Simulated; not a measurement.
# How AlTlTe2 (model structure) absorbs and reflects light, part 2 of 3

Wanted: where AlTlTe2 (model structure) starts to absorb, how strongly, and its refractive index. The cell was made here by substitution or stacking, whether or not such a phase is known. It was built so: All Fe replaced by Al and Se replaced by Te in the I-4m2 structure of TlFeSe2.

DFT, PBE, plane-wave PAW, default files, scalar-relativistic, independent-particle optical response without local fields.

So far: The starting structure; Relaxation. The relaxed cell has a = 4.206, c = 14.965 Å (conventional setting).

## Step 3: Ground state and bands

The self-consistent density comes first; it also tells whether there is a gap, which decides the occupations and the need for a Drude term.

This step: DFT, PBE, plane-wave PAW, default files, scalar-relativistic, ground state.

Contents of input.yaml:

```yaml
crystal:
  lattice:
    - [-2.1029090489, 2.1029090489, 7.4827127841]
    - [2.1029090489, -2.1029090489, 7.4827127841]
    - [2.1029090489, 2.1029090489, -7.4827127841]
  atoms:
    - { symbol: Tl, position: [0.0, 0.0, 0.0] }
    - { symbol: Te, position: [0.3594667111, 0.3594667111, 0.0] }
    - { symbol: Te, position: [0.6405332889, 0.6405332889, 0.0] }
    - { symbol: Al, position: [0.25, 0.75, 0.5] }
kpoints:
  mp_grid: { grid: [8, 8, 8] }
  band_path:
    path:
      - [[0.0, 0.0, 0.0], [0.0, 0.0, 0.5], [-0.03949052, 0.03949052, 0.5], [-0.26974526, 0.26974526, 0.26974526], [0.0, 0.0, 0.0], [0.5, 0.5, -0.5], [0.26974526, 0.73025474, -0.26974526], [0.0, 0.5, 0.0], [0.25, 0.25, 0.25], [0.5, 0.5, -0.03949052], [0.5, 0.5, -0.5]]
      - [[0.0, 0.0, 0.5], [0.25, 0.25, 0.25]]
    npoints: 5
scf:
  occupations: { method: fermi_dirac, width: 0.05 }
  n_extra_bands: 8
hamiltonian:
  xc: pbe
  pseudopotentials: { kind: paw }
output:
  forces: true
  stress: true
  populations: true
  write_bands: true
  write_density: true
  write_potential: true
  elf: true
  volumetric_format: npy
```

Launch:

```console
$ dft run input.yaml --threads 4 --pin off --max-ram 8192MiB --backend cpu --events-out ev --progress --plain --runs-dir out
```

Numbers of over 12 decimals in the logs are rounded to 6 here.

Output:

```text
[...]
Crystal: 4 atoms, lattice volume = 132.361 Å³
Basis set: ecut = 420 eV, 2549 PW (Γ), FFT grids on a1−a2, a2, a1+a3, exchange–correlation on 80×108×60 points (8 copies of the dense FFT grid, shifted against one another)
Bands: 32, of which v1, the nominal top of the filled ones, is band 24 counted from 1 (23 counted from 0)
Symmetry: 8 space group operations
[...]
k-points: 59 of 512 (time reversal used)
[...]
SCF iter   1: F=—  HF=-25943.125671 eV  |F-HF|=—  |Δ(HF+E_count)|=         —  Δρ=9.18e-4  dr2=2.43e-3  ethr=1.77e-3  ⟨swp⟩=8.1  Hψ=9183  notcnv=0  defer=22
[...]
SCF iter   6: F=-25943.123226 eV  HF=-25943.123226 eV  |F-HF|=5.40e-9  |Δ(HF+E_count)|=   5.15e-7  Δρ=5.30e-6  dr2=3.77e-8  ethr=2.08e-10  ⟨swp⟩=15.3  Hψ=15315  notcnv=0
SCF 1 converged in 6 iterations: F = -25943.123226 eV  dr2 = 3.77e-8
[...]
NSCF: frozen V_eff on 57 k-points
SCF converged after 6 iterations
Free energy (F): -25943.123226 eV
[...]
Internal energy: -25943.122898 eV  (E = F + TS)
E sigma→0 (E₀):  -25943.123062 eV
Entropy (-TS):   -0.000329 eV (-0.082 meV/atom)
Fermi energy:    7.047429 eV
[...]
--- Forces (eV/Å), atoms counted from 1 ---
  atom   1  Tl     0.00000000     0.00000000    -0.00000000
  atom   2  Te    -0.00000000     0.00000000    -0.00006530
  atom   3  Te     0.00000000     0.00000000     0.00006530
  atom   4  Al     0.00000000     0.00000000    -0.00000000
  max |Σ_I F_I| component: 5.40e-17 eV/Å
--- Stress (GPa, compression-positive) ---
        0.025713       0.000000       0.000000
        0.000000       0.025713      -0.000000
        0.000000      -0.000000      -0.016498
  P = ⅓ Tr σ = 0.0116 GPa (0.116 kbar)
--- Band table (eV; the first three rows and the last of 59) ---
  k-point 0: bands = [... 20 lower, 4.8039, 5.4210, 6.1524, 6.1524, 8.2499, 8.8909, 11.0612, 11.2769, ... 4 higher]
  k-point 1: bands = [... 20 lower, 4.6263, 5.3314, 6.1729, 6.4944, 8.9502, 9.0037, 10.5519, 10.9342, ... 4 higher]
  k-point 2: bands = [... 20 lower, 3.9984, 4.7184, 5.9717, 5.9950, 9.4196, 9.5232, 10.2630, 10.3425, ... 4 higher]
  k-point 58: bands = [... 20 lower, 4.6749, 6.0472, 6.4852, 6.4852, 7.9284, 8.7841, 9.9717, 10.1733, ... 4 higher]
--- Löwdin populations: 4 sites ---
  site symbol       q [e]
     0     Tl     12.9408
     1     Te     16.0548
     2     Te     16.0548
     3     Al      2.8301
  spilling = 0.002489 (of n_electrons = 48.000000)
```

Run time: 12 s. Hardware: 4 threads of Arm Neoverse V2, shared host; peak memory 0.55 GiB; 45 s of CPU time.

In the SCF lines HF is the Harris–Foulkes energy and dr2 the Hartree energy of the density residual, in eV; the loop may stop once dr2 is under the threshold and the program's other checks hold. Hψ counts applications of the Hamiltonian.

Numbers from this step:

| Quantity | Value |
| --- | --- |
| free energy | -25943.1232 eV |
| Fermi energy | 7.047 eV |
| gap by band count | 0.4231 eV |
| electrons | 48 |
| symmetry operations | 8 |
| pressure | 0.01164 GPa |
| volume | 132.4 Å³ |
| gap on the path | 0.4136 eV |
| least direct gap on the path | 0.9778 eV |

There is a gap, 0.41 eV on the path, so no carriers' term is needed. The cell is left with a pressure of 0.0 GPa after its relaxation.

The electronic bands at the labelled points (eV, zero at the Fermi level; v1 is the highest filled band, c1 the lowest empty one):

```
    point     v4     v3     v2     v1    c1    c2    c3    c4
        Γ  -2.24  -1.63  -0.90  -0.90  1.20  1.84  4.01  4.23
        X  -2.92  -2.81  -2.20  -2.14  0.17  1.18  1.78  2.65
        Y  -2.93  -2.82  -2.17  -2.06  0.16  1.22  1.58  2.93
        S  -2.35  -2.01  -1.88  -0.26  1.35  2.67  3.24  3.62
        Γ  -2.24  -1.63  -0.90  -0.90  1.20  1.84  4.01  4.23
        Z  -2.37  -1.00  -0.56  -0.56  0.88  1.74  2.92  3.13
       S1  -2.35  -2.01  -1.88  -0.26  1.35  2.67  3.24  3.62
        N  -2.94  -1.87  -1.26  -0.26  0.86  2.93  3.08  3.51
        P  -2.85  -2.83  -2.27  -2.13  0.51  0.97  1.22  3.26
       Y1  -2.93  -2.82  -2.17  -2.06  0.16  1.22  1.58  2.93
        Z  -2.37  -1.00  -0.56  -0.56  0.88  1.74  2.92  3.13
jump to X  -2.92  -2.81  -2.20  -2.14  0.17  1.18  1.78  2.65
        P  -2.85  -2.83  -2.27  -2.13  0.51  0.97  1.22  3.26
```

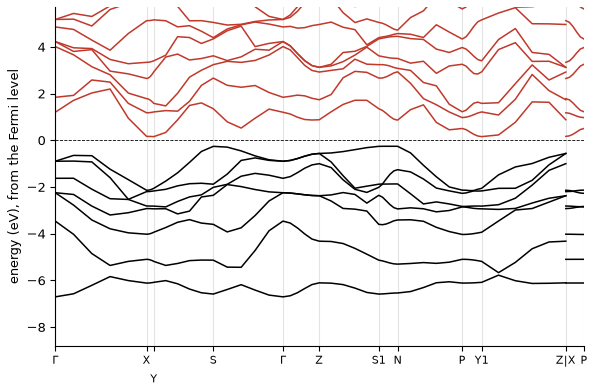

Electronic bands along the path; lines of filled and empty bands in two colours.

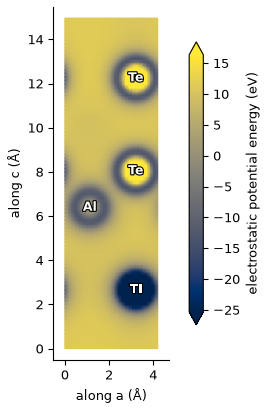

Electrostatic potential energy in the ac plane of the conventional cell at fractional y = 0.000, with atoms of Tl and Te and Al within 0.2 Å of it. With pseudopotentials it is smooth inside the atoms' cores, unlike the true potential. The map starts off the cell's origin, so that atoms lie inside it.

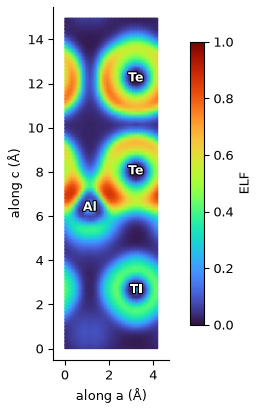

ELF in the ac plane of the conventional cell at fractional y = 0.000, with atoms of Tl and Te and Al within 0.2 Å of it. It is the smooth field of the valence electrons, not physical close to the nuclei. The map starts off the cell's origin, so that atoms lie inside it.

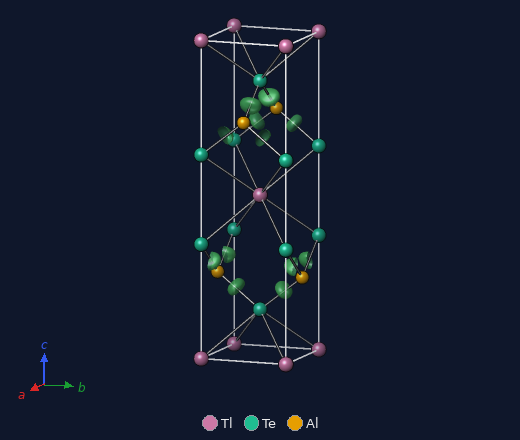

Surface of ELF = 0.79.

## Step 4: Spectrum

With the density converged, the vertical transitions are summed over the zone.

This step: DFT, PBE, plane-wave PAW, default files, scalar-relativistic, independent-particle optical response without local fields.

input.yaml, the sections that differ from step 3:

```yaml
kpoints:
  mp_grid: { grid: [8, 8, 8] }
scf:
  occupations: { method: fixed }
output:
  optics:
    e_range: [0, 22]
    de: 0.05
    sigma: 0.2
    nscf_kmesh: { grid: [12, 12, 12] }
    bands: { spectra_wanted_up_to: 22 }
# crystal, hamiltonian: as in step 3
```

Output:

```text
[...]
Crystal: 4 atoms, lattice volume = 132.361 Å³
Basis set: ecut = 420 eV, 2549 PW (Γ), FFT grids on a1+a3, a2+a3, a3
Bands: 29, of which v1, the nominal top of the filled ones, is band 24 counted from 1 (23 counted from 0)
Symmetry: 8 space group operations
[...]
k-points: 59 of 512 (time reversal used)
[...]
SCF iter   1: F=—  HF=-25943.125630 eV  |F-HF|=—  |Δ(HF+E_count)|=         —  Δρ=9.27e-4  dr2=2.93e-3  ethr=1.77e-3  ⟨swp⟩=5.0  Hψ=6528  notcnv=0  defer=171
[...]
SCF iter   9: F=-25943.123210 eV  HF=-25943.123210 eV  |F-HF|=7.28e-12  |Δ(HF+E_count)|=  9.09e-11  Δρ=5.83e-8  dr2=5.05e-12  ethr=1.00e-12  ⟨swp⟩=10.8  Hψ=7442  notcnv=0
SCF 1 converged in 9 iterations: F = -25943.123210 eV  dr2 = 5.05e-12
[...]
output.optics: what the bands over the 89 summed would add to eps1, eps2 and the energy-loss function is held between a lower and an upper bound (7 Lanczos steps). eps1, eps2 and their loss function (loss_summed_bands) are given on every row as the summed bands alone make them. Along an axis, on a row where the two bounds hold the loss function to about 1 % of the greater of itself and 0.5 % of |1/eps|, its cell (loss_completed) is given, with the completed eps1 and eps2 that it is formed of (a cell that is left empty reads nan in the table and null in the record). The two bounds hold it so along every axis on all 441 rows up to 22.000 eV. [rest of the remark cut]
SCF converged after 9 iterations
Free energy (F): -25943.123210 eV
[...]
Internal energy: -25943.123210 eV  (E = F + TS)
E sigma→0 (E₀):  -25943.123210 eV
Fermi energy:    6.793111 eV
[...]
--- Band table (eV; the first three rows and the last of 59) ---
  k-point 0: bands = [... 20 lower, 4.8040, 5.4211, 6.1526, 6.1526, 8.2500, 8.8910, 11.0613, 11.2767, ... 1 higher]
  k-point 1: bands = [... 20 lower, 4.6264, 5.3316, 6.1731, 6.4947, 8.9502, 9.0038, 10.5519, 10.9342, ... 1 higher]
  k-point 2: bands = [... 20 lower, 3.9985, 4.7186, 5.9719, 5.9952, 9.4196, 9.5231, 10.2630, 10.3424, ... 1 higher]
  k-point 58: bands = [... 20 lower, 4.6750, 6.0472, 6.4854, 6.4854, 7.9284, 8.7842, 9.9718, 10.1731, ... 1 higher]
```

It took 3.2 min on 4 threads; peak memory 3.7 GiB; 12 min of CPU time.

This step gave:

```
electronic dielectric constant ε∞, mean over x, y and z (by symmetry where fewer were run)                                                          : 11.35
absorption onset, first axis (α over 10⁴ cm⁻¹, or the direct gap if that lies higher)                                                               : 1.022 eV
main peak of Im epsilon, first axis                                                                                                                 : 3.590 eV
centre of weight of the strongest loss peak in the window                                                                                           : 14.92 eV
photocurrent from vertical transitions in a film 500 nm thick on a perfect mirror (two passes), AM1.5G, no front reflection, all carriers collected : 46.74 mA/cm²
least direct gap on the mesh                                                                                                                        : 0.9572 eV
bands summed                                                                                                                                        : 89
spectra valid up to                                                                                                                                 : 28.74 eV
program's estimate of the k-sum error in Im epsilon                                                                                                 : 0.09 %
electrons in the f-sum                                                                                                                              : 37.20
```

The Im ε has structure finer than the step of the table below, so its rows give means over 2 eV, whole bins alone (the curve runs from 0 to 22 eV). Peaks (eV: height): E ∥ x or y 3.6: 17.5; E ∥ z 3.3: 20.7.

The Im ε by photon energy; means over each step:

```
photon energy (eV)  E ∥ x or y  E ∥ z
                 2        6.04   6.19
                 4        13.8   15.3
                 6        5.77   5.39
                 8        2.72   2.59
                10        1.09  0.895
                12       0.612  0.631
                14       0.647  0.612
                16       0.413  0.410
                18       0.214  0.204
                20       0.175  0.160
```

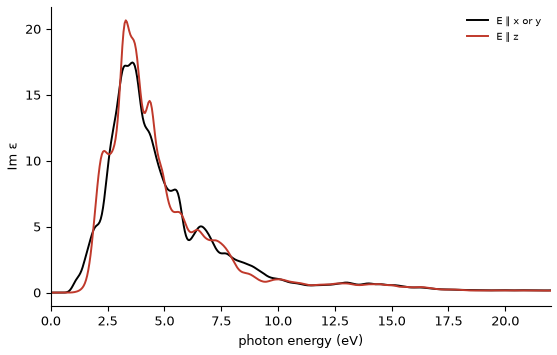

Im ε, plotted against photon energy.

Table of Re ε by photon energy:

```
photon energy (eV)  E ∥ x or y   E ∥ z
                 0        11.3    11.5
                 2        14.5    18.7
                 4      -0.580   -1.10
                 6       -2.93   -2.99
                 8       -1.98   -3.00
                10       -1.13  -0.819
                12     -0.1000  -0.108
                14       0.121   0.144
                16       0.198   0.233
                18       0.408   0.387
                20       0.606   0.604
                22       0.726   0.734
```

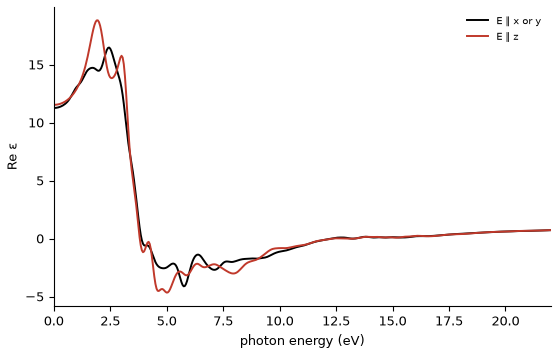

Re ε, plotted against photon energy.

Refractive index n and extinction k against photon energy:

```
photon energy (eV)  n, E ∥ x or y  k, E ∥ x or y  n, E ∥ z  k, E ∥ z
                 0           3.36              0      3.40         0
                 2           3.86          0.656      4.40     0.815
                 4           2.57           2.68      2.59      2.79
                 6           1.03           2.00      1.18      2.09
                 8          0.811           1.62     0.677      1.86
                10          0.451           1.15     0.490      1.03
                12          0.492          0.585     0.503     0.600
                14          0.643          0.541     0.630     0.502
                16          0.563          0.345     0.591     0.340
                18          0.659          0.161     0.643     0.164
                20          0.787          0.114     0.784     0.102
                22          0.858         0.0989     0.861    0.0878
```

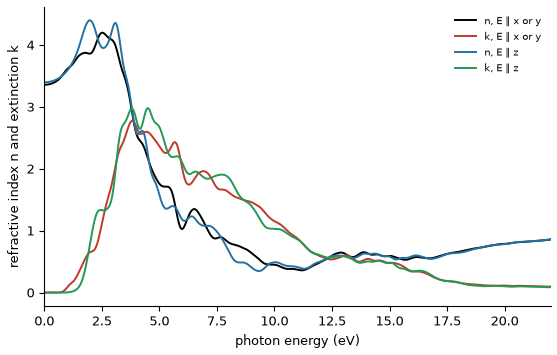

Refractive index n and extinction k against photon energy.

The loss function −Im 1/ε at q → 0 has structure finer than the step of the table below, so its rows give means over 1 eV, whole bins alone (the curve runs from 0 to 22 eV). Peaks (eV: height): E ∥ x or y 12.1: 1.69, 15.8: 2.21; E ∥ z 15.3: 2.09, 16.8: 2.18.

The loss function −Im 1/ε at q → 0 by energy loss; means over each step:

```
energy loss (eV)  E ∥ x or y   E ∥ z
               1     0.00409  5.4e-4
               2      0.0197  0.0185
               3      0.0391  0.0360
               4      0.0701  0.0630
               5       0.107  0.0971
               6       0.158   0.152
               7       0.182   0.183
               8       0.248   0.176
               9       0.293   0.278
              10       0.434   0.584
              11       0.865   0.914
              12        1.61    1.56
              13        1.42    1.51
              14        1.49    1.56
              15        1.72    1.80
              16        2.07    1.93
              17        1.79    1.86
              18       0.999    1.05
              19       0.595   0.544
              20       0.436   0.406
              21       0.368   0.340
```

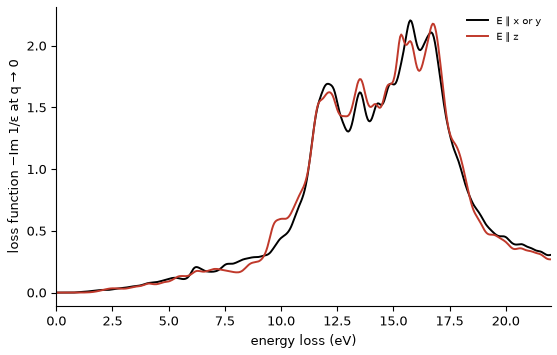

Loss function −Im 1/ε at q → 0 against energy loss.

The reflectivity at normal incidence has structure finer than the step of the table below, so its rows give means over 1 eV, whole bins alone (the curve runs from 0 to 22 eV). Peaks (eV: height): E ∥ x or y 5.8: 53.8, 9.6: 51.2; E ∥ z 4.6: 54.3, 8.2: 60.1.

The reflectivity at normal incidence by photon energy; means over each step:

```
photon energy (eV)  E ∥ x or y (%)  E ∥ z (%)
                 1            32.0       32.2
                 2            36.6       39.7
                 3            44.1       44.7
                 4            48.1       50.4
                 5            46.7       52.6
                 6            46.1       46.4
                 7            45.3       45.0
                 8            44.5       55.5
                 9            47.2       57.3
                10            48.8       42.6
                11            43.0       39.3
                12            23.9       23.6
                13            16.2       17.8
                14            14.2       13.9
                15            15.0       15.0
                16            13.0       11.7
                17            9.41       9.97
                18            5.09       5.49
                19            2.90       2.87
                20            1.78       1.76
                21            1.27       1.19
```

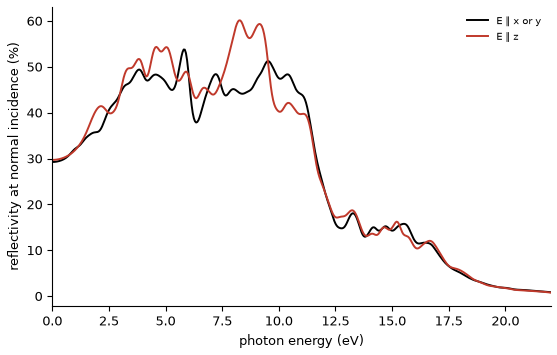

Reflectivity at normal incidence against photon energy.

At chosen wavelengths:

```
wavelength (nm)  n xy   k xy  R (%) xy  1/α xy   n z    k z  R (%) z   1/α z
            800  3.84  0.368      34.8  173 nm  4.02  0.118     36.2  538 nm
            633  3.86  0.646      35.8   78 nm  4.40  0.728     40.7   69 nm
            532  4.11  0.832      38.6   51 nm  4.09  1.311     40.8   32 nm
            405  4.02  1.984      44.8   16 nm  4.35  1.854     45.7   17 nm
            308  2.54  2.655      48.1  9.2 nm  2.57  2.756     49.4  8.9 nm
            248  1.76  2.363      46.7  8.4 nm  1.58  2.676     54.2  7.4 nm
            193  1.33  1.783      38.2  8.6 nm  1.23  1.932     43.5  7.9 nm
```

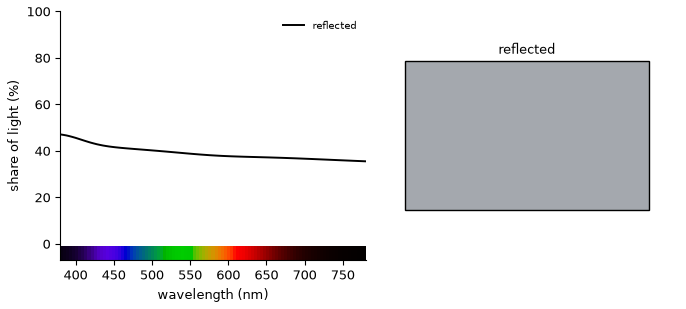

Light reflected across the visible range, with the colour that it makes of daylight (sRGB).

A polished face would reflect 39 % of daylight and look grey (CIE x = 0.304, y = 0.321 under D65).

The f-sum over the summed bands holds 37.2 of the cell's 48 electrons outside the frozen cores. Up to 22 eV the strength has a mean oscillator energy of 4.6 eV, well above the main peak, so higher transitions carry much of it.

[end of part 2 of 3]

[Logs are printed without paths, hosts, clocks, repeated set-up lines and the standing remarks that a program may print on its own settings, such as how far it seeks lower states.]

[Hosts, paths, dates, database ids (printed as entryN), source tags and the programs' standing remarks are cut or masked in the printed files.]
